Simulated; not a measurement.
# Cost against accuracy in the optics of PbO2 (model structure), part 2 of 2

Settings are changed, step by step, from a base run on PbO2 (model structure). The cell was made here by substitution or stacking, whether or not such a phase is known.

DFT, PBE, plane-wave PAW, default files, scalar-relativistic, independent-particle optical response without local fields.

So far. Step 4 (Spin-orbit coupling): The static polarisability hardly moves (2.185 to 2.188 Å), the least direct gap goes from 1.63 to 1.59 eV, the onset goes from 2.13 to 2.14 eV and the strongest peak goes from 6.83 to 6.60 eV, at 6.6 times the base run's time. Step 5 (Uniaxial strain, x +2.0 %): The static polarisability goes from 2.18 to 2.28 Å, the least direct gap goes from 1.63 to 1.53 eV, the onset goes from 2.13 to 1.96 eV and the strongest peak goes from 6.83 to 6.76 eV, at 1.7 times the base run's time.

## Step 7: Functional LDA

The cell stays as it is, so only the potential changes with the functional.

This step: DFT, LDA, plane-wave PAW, default files, scalar-relativistic, independent-particle optical response without local fields.

The input, input.yaml:

```yaml
crystal:
  lattice:
    - [3.4132639558, -3.0e-09, 0.0]
    - [1.7066319805, 2.9559732941, 0.0]
    - [0.0, 0.0, 17.12]
  atoms:
    - { symbol: Pb, position: [0.3333333333, 0.3333333333, 0.5] }
    - { symbol: O, position: [0.0, 0.0, 0.4379714786] }
    - { symbol: O, position: [0.6666666667, 0.6666666667, 0.5620285214] }
kpoints:
  mp_grid: { grid: [9, 9, 1] }
scf:
  occupations: { method: fixed }
hamiltonian:
  xc: lda
  pseudopotentials: { kind: paw }
output:
  optics:
    e_range: [0, 10]
    de: 0.05
    sigma: 0.1
    nscf_kmesh: { grid: [18, 18, 1] }
    bands: { spectra_wanted_up_to: 10 }
```

Command:

```sh
> dft run input.yaml --threads 4 --pin off --max-ram 8192MiB --backend cpu --events-out ev --progress --plain --runs-dir out
```

Numbers of over 12 decimals in the logs are rounded to 6 here.

Output:

```text
[...]
Crystal: 3 atoms, lattice volume = 172.733 Å³
Basis set: ecut = 420 eV, 3381 PW (Γ)
Bands: 17, of which v1, the nominal top of the filled ones, is band 13 counted from 1 (12 counted from 0)
[...]
k-points: 12 of 81
[...]
SCF 1 converged in 9 iterations: F = -12709.786836 eV  dr2 = 7.14e-12
[...]
SCF converged after 9 iterations
Free energy (F): -12709.786836 eV
[...]
Fermi energy:    -4.555103 eV
[...]
(head of the table of spectra)
# eps_inf(xx yy zz) = 2.655429 2.655429 2.117590
# eps_inf_bands = all
# eps_inf_summed_bands(xx yy zz) = 2.544356 2.544356 1.996612
# eps_inf_completed(xx yy zz) = 2.655429 2.655429 2.117590
# k_sum = mesh_cells
# eps2_relative_error = 0.0011
# eps_inf_relative_error = 0.0040
# f_sum_n_eff(xx yy zz) = 9.244879 9.244879 8.507074 of n_electrons = 26.000000
# f_sum_n_eff_momentum_only(xx yy zz) = 8.310844 8.310844 7.368949
# n_bands = 26
# n_bands_set_by = photon_energy
# valid_up_to_ev = 14.088587
# evaluated_top_ev = 35.150000
# all_electron_strengths = true
# band_completion = completed
# lanczos_steps = 12
# wanted_up_to_ev = 10.000000
# change_inside_cells = 0.0012 (estimated)
```

It took 8.5 s on 4 threads of Intel Xeon Platinum 8488C (Sapphire Rapids), shared host; peak memory 0.79 GiB; 31 s of CPU time.

Numbers from this step:

```
static polarisability along x                         : 2.255 Å
onset (0.5 % absorbance, or the direct gap if higher) : 2.095 eV
strongest absorbance peak                             : 6.716 eV
peak absorbance                                       : 24.81 %
least direct gap on the mesh                          : 1.576 eV
bands summed                                          : 26
spectra valid up to                                   : 14.09 eV
program's estimate of the k-sum error in Im epsilon   : 0.11 %
electrons in the f-sum                                : 9.245
```

The absorbance of the free sheet has structure finer than the step of the table below, so its rows give means over 0.5 eV, whole bins alone (the curve runs from 0 to 10 eV). Peaks (eV: height): base run 5.75: 13.3, 6.85: 20.7; functional LDA 5.70: 13.5, 6.70: 24.6.

The runs together. Absorbance of the free sheet against photon energy; means over each step:

| photon energy (eV) | base run (%) | functional LDA (%) |
| --- | --- | --- |
| 1.0 | 0 | 0 |
| 1.5 | 0.0332 | 0.0530 |
| 2.0 | 0.388 | 0.425 |
| 2.5 | 2.85 | 3.07 |
| 3.0 | 4.13 | 4.25 |
| 3.5 | 3.89 | 3.77 |
| 4.0 | 3.61 | 3.81 |
| 4.5 | 4.16 | 4.09 |
| 5.0 | 4.42 | 4.58 |
| 5.5 | 8.41 | 9.89 |
| 6.0 | 10.4 | 10.1 |
| 6.5 | 11.0 | 14.4 |
| 7.0 | 14.1 | 11.0 |
| 7.5 | 5.01 | 4.12 |
| 8.0 | 3.21 | 3.08 |
| 8.5 | 3.22 | 3.36 |
| 9.0 | 3.04 | 2.55 |
| 9.5 | 2.53 | 2.77 |

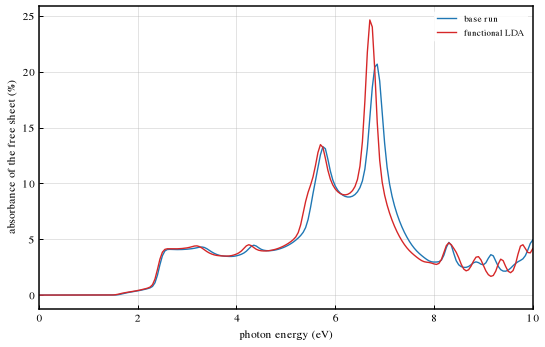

Absorbance of the free sheet against photon energy.

The static polarisability goes from 2.18 to 2.26 Å, the least direct gap goes from 1.63 to 1.58 eV, the onset goes from 2.13 to 2.10 eV and the strongest peak goes from 6.83 to 6.72 eV, at about the same cost.

## Step 8: Biaxial strain, x +2.0 %, y +2.0 %

This step: DFT, PBE, plane-wave PAW, default files, scalar-relativistic, independent-particle optical response without local fields.

Edit input.yaml of step 7 so:

```diff
@@ -2,4 +2,4 @@
   lattice:
-    - [3.4132639558, -3.0e-09, 0.0]
-    - [1.7066319805, 2.9559732941, 0.0]
+    - [3.481529235, -3.0e-09, 0.0]
+    - [1.7407646201, 3.01509276, 0.0]
     - [0.0, 0.0, 17.12]
@@ -14,3 +14,3 @@
 hamiltonian:
-  xc: lda
+  xc: pbe
   pseudopotentials: { kind: paw }
@@ -21,3 +21,3 @@
     sigma: 0.1
-    nscf_kmesh: { grid: [18, 18, 1] }
+    nscf_kmesh: { grid: [15, 15, 1] }
     bands: { spectra_wanted_up_to: 10 }
```

Output:

```text
[...]
Crystal: 3 atoms, lattice volume = 179.711 Å³
Basis set: ecut = 420 eV, 3483 PW (Γ)
Bands: 17, of which v1, the nominal top of the filled ones, is band 13 counted from 1 (12 counted from 0)
[...]
k-points: 12 of 81
[...]
SCF 1 converged in 9 iterations: F = -13038.399663 eV  dr2 = 5.45e-13
[...]
SCF converged after 9 iterations
Free energy (F): -13038.399663 eV
[...]
Fermi energy:    -4.282338 eV
[...]
(head of the table of spectra)
# eps_inf(xx yy zz) = 2.768150 2.768150 2.172973
# eps_inf_bands = all
# eps_inf_summed_bands(xx yy zz) = 2.662099 2.662099 2.056832
# eps_inf_completed(xx yy zz) = 2.768150 2.768150 2.172973
# k_sum = mesh_cells
# eps2_relative_error = 0.0016
# eps_inf_relative_error = 0.0042
# f_sum_n_eff(xx yy zz) = 9.161855 9.161855 8.442720 of n_electrons = 26.000000
# f_sum_n_eff_momentum_only(xx yy zz) = 8.244031 8.244031 7.311123
# n_bands = 27
# n_bands_set_by = photon_energy
# valid_up_to_ev = 14.297506
# evaluated_top_ev = 35.650000
# all_electron_strengths = true
# band_completion = completed
# lanczos_steps = 11
# wanted_up_to_ev = 10.000000
# change_inside_cells = 0.0014 (estimated)
```

The job ended after 6.8 s (4 threads; peak memory 0.79 GiB; 25 s of CPU time).

This step gave:

```
static polarisability along x                         : 2.409 Å
onset (0.5 % absorbance, or the direct gap if higher) : 1.828 eV
strongest absorbance peak                             : 6.693 eV
peak absorbance                                       : 16.94 %
least direct gap on the mesh                          : 1.480 eV
bands summed                                          : 27
spectra valid up to                                   : 14.30 eV
program's estimate of the k-sum error in Im epsilon   : 0.16 %
electrons in the f-sum                                : 9.162
```

The atoms keep their fractional positions in the strained cell; they aren't relaxed.

The absorbance of the free sheet has structure finer than the step of the table below, so its rows give means over 0.5 eV, whole bins alone (the curve runs from 0 to 10 eV). Peaks (eV: height): base run 5.75: 13.3, 6.85: 20.7; biaxial strain, x +2.0 %, y +2.0 % 5.40: 12.3, 6.20: 13.9, 6.70: 16.9, 8.15: 4.88.

The runs together. Absorbance of the free sheet against photon energy; means over each step:

| photon energy (eV) | base run (%) | biaxial strain, x +2.0 %, y +2.0 % (%) |
| --- | --- | --- |
| 1.0 | 0 | 0 |
| 1.5 | 0.0332 | 0.138 |
| 2.0 | 0.388 | 1.19 |
| 2.5 | 2.85 | 4.16 |
| 3.0 | 4.13 | 4.22 |
| 3.5 | 3.89 | 3.62 |
| 4.0 | 3.61 | 4.10 |
| 4.5 | 4.16 | 4.23 |
| 5.0 | 4.42 | 6.34 |
| 5.5 | 8.41 | 10.6 |
| 6.0 | 10.4 | 10.4 |
| 6.5 | 11.0 | 11.0 |
| 7.0 | 14.1 | 8.36 |
| 7.5 | 5.01 | 3.59 |
| 8.0 | 3.21 | 3.56 |
| 8.5 | 3.22 | 2.69 |
| 9.0 | 3.04 | 2.53 |
| 9.5 | 2.53 | 3.25 |

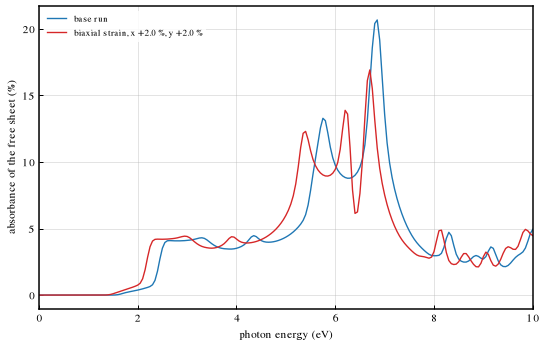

Absorbance of the free sheet, plotted against photon energy.

The static polarisability goes from 2.18 to 2.41 Å, the least direct gap goes from 1.63 to 1.48 eV, the onset goes from 2.13 to 1.83 eV and the strongest peak goes from 6.83 to 6.69 eV, in 79 % of the base run's time.

## Step 9: Cost and result

Missteps, static runs and runs along another axis are left out of this table.

Times are for 4 threads of Intel Xeon Platinum 8488C (Sapphire Rapids), shared host. The runs compared:

| no. | run | static polarisability along x (Å) | onset (0.5 % absorbance, or the direct gap if higher) (eV) | least direct gap on the mesh (eV) | strongest absorbance peak (eV) | time | memory (GiB) |
| --- | --- | --- | --- | --- | --- | --- | --- |
| 1 | spectrum | 2.185 | 2.132 | 1.626 | 6.833 | 8.6 s | 0.79 |
| 2 | spin-orbit coupling | 2.188 | 2.137 | 1.589 | 6.596 | 56 s | 1.4 |
| 3 | uniaxial strain, x +2.0 % | 2.283 | 1.962 | 1.532 | 6.761 | 15 s | 0.99 |
| 4 | functional LDA | 2.255 | 2.095 | 1.576 | 6.716 | 8.5 s | 0.79 |
| 5 | biaxial strain, x +2.0 %, y +2.0 % | 2.409 | 1.828 | 1.480 | 6.693 | 6.8 s | 0.79 |

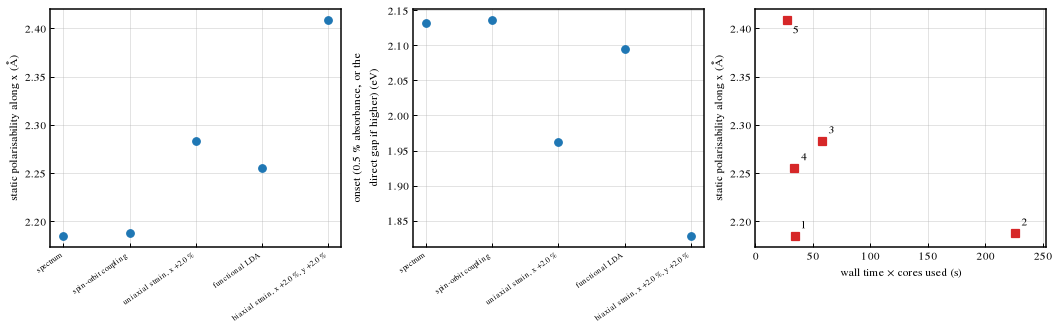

The series as plots; the last panel sets the first result against cost, with the runs numbered as in the table.

## Step 10: Results

| Property | Result |
| --- | --- |
| static polarisability along x | 2.18 Å |
| onset (0.5 % absorbance, or the direct gap if higher) | 2.13 eV |
| strongest absorbance peak | 6.83 eV |
| peak absorbance | 20.8 % |

**Reading.** The static polarisability, missteps apart, moves most in “biaxial strain, x +2.0 %, y +2.0 %” (+10 %), “uniaxial strain, x +2.0 %” (+5 %) and “functional LDA” (+3 %). It changes by under 1 % in “spin-orbit coupling”. The absorbance passes 0.5 % only at 2.13 eV, 0.51 eV above the least direct gap: the lowest transitions are weak or forbidden for this polarisation, or few states take part. Across the runs of step 9 the static polarisability along x runs from 2.18 Å (spectrum) to 2.41 Å (biaxial strain, x +2.0 %, y +2.0 %), while the wall time spans a factor of 8.3. Excitons and phonon-assisted transitions are missing, and so are local fields; PBE gaps are as a rule too small, which pulls the onset down and the polarisability up, while the missing spin-orbit coupling works the other way with such heavy atoms. In the base run ε includes the program's bounded estimate of what the bands above those summed add. Spin-orbit coupling is left out of the base run although heavy atoms are present. In the base run the cell is 17.1 Å high, and the in-plane polarisability is (ε − 1) times that height over 4π; a run in another cell uses its own height.

[Logs are printed without paths, hosts, clocks, repeated set-up lines and the standing remarks that a program may print on its own settings, such as how far it seeks lower states.]

[Hosts, paths, dates, database ids (printed as entryN), source tags and the programs' standing remarks are cut or masked in the printed files.]
